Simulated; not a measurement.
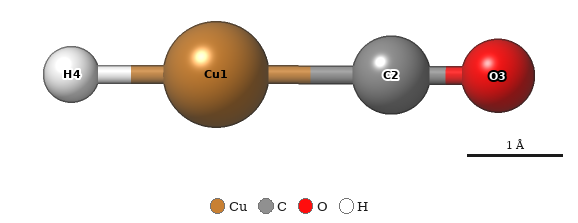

*The structure (ball-and-stick view, seen on its broad side; atoms are numbered from 1 in the order of the input). Sticks mark near contacts.*

Bond lengths as drawn: Cu–H 1.52 Å, C–Cu 1.84 Å and C–O 1.12 Å.

**Run report: CHCuO, single-point calculation**

System: CHCuO (Cu(CO)H).
Method: RKS wB97M-V/def2-TZVP.

Some settings of this run were made unusual or wrong on purpose. The geometry comes from this level: PBE0-D4/def2-TZVP. Figures and captions count atoms from 1; the log counts them from 0 in places.

Input:
```yaml
crystal:
  periodic: [false, false, false]
  atoms:
    - {symbol: Cu, position_ang: [-0.009030, 0.007753, -0.822005]}
    - {symbol: C, position_ang: [0.008505, -0.006003, 1.022167]}
    - {symbol: O, position_ang: [0.021012, -0.017009, 2.146189]}
    - {symbol: H, position_ang: [-0.020486, 0.015249, -2.346351]}
basis:
  gaussian: {orbitals: def2-TZVP, final_grid: {core_spheres: 1, valence_spheres: 1, degree: 5}}
hamiltonian: {xc: {name: wB97M-V}}
scf: {lower_state_search: full}
output: {forces: true}
```

Launch command:
```bash
dft run in.yaml --threads 4 --pin off --events-out ev --progress --plain --max-ram 3916MiB
```

What the program printed:
```
Functional definition: wB97M-V
  name "wB97M-V"
  cite "Mardirossian & Head-Gordon, J. Chem. Phys. 144, 214110 (2016) doi:10.1063/1.4952647"
  cite "Becke, J. Chem. Phys. 107, 8554 (1997) doi:10.1063/1.475007"
  cite "Vydrov & Van Voorhis, J. Chem. Phys. 133, 244103 (2010) doi:10.1063/1.3521275"
  # Of w^i u^j: cxij and so on, Table III.
  parameter omega = 0.3/bohr
  parameter cx = 0.15
  parameter cx01 = 1.007
  parameter cx10 = 0.259
  parameter css00 = 0.443
  parameter css04 = -1.437
  parameter css10 = -4.535
  parameter css20 = -3.390
  parameter css43 = 4.278
  parameter cos00 = 1.000
  parameter cos10 = 1.358
  parameter cos20 = 2.924
  parameter cos21 = -8.812
  parameter cos60 = -1.390
  parameter cos61 = 9.142
  parameter b = 6.0
  parameter c = 0.01
  gx(w, u) = 1 - cx + cx01*u + cx10*w
  gss(w, u) = css00 + css04*u^4 + css10*w + css20*w^2 + css43*w^4*u^3
  gos(w, u) = cos00 + cos10*w + (cos20 + cos21*u)*w^2 + (cos60 + cos61*u)*w^6
  exchange = spin_sum(e_x_unif_sr(omega)*gx(b97_w, b97_u_x)) + cx*exact_x_sr(omega) + exact_x_lr(omega)
  correlation = spin_sum(e_c_pw_mod_same_spin*gss(b97_w, b97_u_same))
      + integral(e_c_pw_mod_opposite_spin*gos(b97_w_opposite, b97_u_opposite)) + vv10(b, c)
906 factors; their error is unknown
166 factors; integrals over basis functions are off by at most 5.6e-5 eV
mean field evaluation 1: about -47734.4258 eV, gradient 6.0e1 eV
mean field evaluation 2: about -47698.5477 eV, gradient 2.3e2 eV
mean field evaluation 4: about -47738.6853 eV, gradient 1.1e1 eV
mean field evaluation 8: about -47725.8830 eV, gradient 1.0e2 eV
mean field evaluation 16: about -47728.9303 eV, gradient 4.3e-3 eV
mean field evaluation 32: about -47728.9303 eV, gradient 4.1e-2 eV
mean field -47728.93030957 eV, -1754.0058370456 hartree, gradient 4.5e-5 eV, S^2 0.000000; 2 other end points of the search recorded, 0 dependent functions left out
the calculation of the forces begins
reference -47728.93042082 eV, -1754.0058411342 hartree; 22, 22 occupied and 91, 91 virtual orbitals, 906 factors
Total energy: -47728.93042082 eV, -1754.0058411342 hartree
Atom 0 at    -0.009030     0.007753    -0.822005 Å, force    -0.072951     0.054609    -8.240851 eV/Å
Atom 1 at     0.008505    -0.006003     1.022167 Å, force     0.268013    -0.228166    25.375049 eV/Å
Atom 2 at     0.021012    -0.017009     2.146189 Å, force    -0.194734     0.171621   -17.458358 eV/Å
Atom 3 at    -0.020486     0.015249    -2.346351 Å, force    -0.000328     0.001936     0.324160 eV/Å
Dipole moment:     0.006775    -0.004608     0.861593 e Å
```

Outcome:

```csv
quantity,value
outcome,converged
total energy,−47728.9304 eV
SCF solution under orbital rotations,stable
largest force (length of the vector),25.377 eV/Å
dipole moment,4.14 D
hardware,"4 threads of Arm Neoverse V2, 23 GiB of memory available, shared host"
wall time,6.5 s (CPU time 24 s)
peak memory,0.23 GiB
```

Diagnosis:

A setting was made wrong on purpose: grid. The run converged all the same; its numbers are those of the faulty input and shouldn't be used.
